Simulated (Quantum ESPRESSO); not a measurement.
# HfO₂: projected density of states

HfO₂, cubic, space group Fm3̄m (No. 225), a = 5.115 Å. Computed with PBE in Quantum ESPRESSO (a plane-wave cutoff of 544 eV and 10 × 10 × 10 k-points). The curves are smoothed (Gaussian, σ = 0.28 eV). Zero is the top of the valence band.

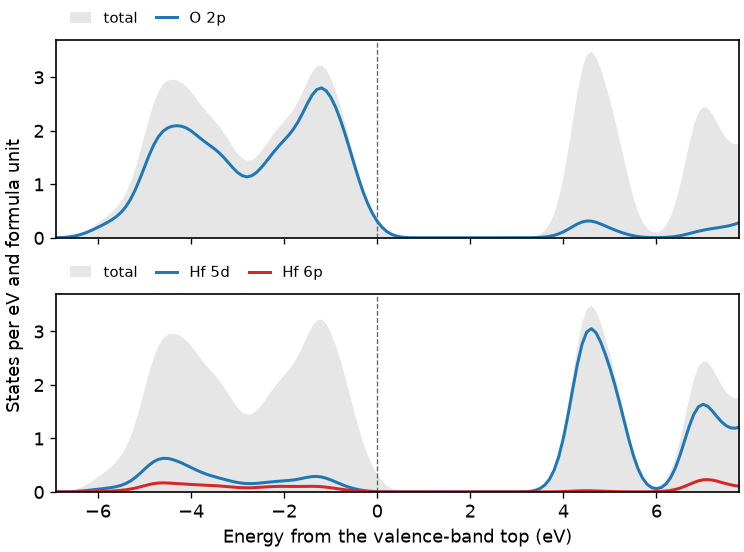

The uppermost 1 eV of the filled states is almost purely O 2p (93 %). Above the gap of 3.8 eV, the first 1.5 eV of empty states are mostly Hf 5d (88 %). The upper valence band spans 6.3 eV and holds 12 electrons per formula unit. The highest peak of filled states in the plot, at about −1.2 eV, is mainly O 2p (87 %).

PBE as a rule gives too small a gap. Spin–orbit coupling is left out; with Hf it would split and shift some states. Pure HfO₂ takes this form only at high temperature.

Measured cost of this study's runs, whether or not they are used above (PBE, HfO2, 3 atoms, k-mesh 10×10×10, cutoff 544.2 eV), all on 4 MPI ranks of Intel Xeon Platinum 8259CL at 2.50GHz (Skylake/Cascade Lake), shared host:

| program | run | wall time |
| --- | --- | --- |
| Quantum ESPRESSO's pw.x | SCF | 7 s |
| Quantum ESPRESSO's projwfc.x | projections | 2 s |

Each time is that of one step. Some steps read the files of earlier runs, which need not all be listed here.

[This study's Quantum ESPRESSO runs used version 7.5.]
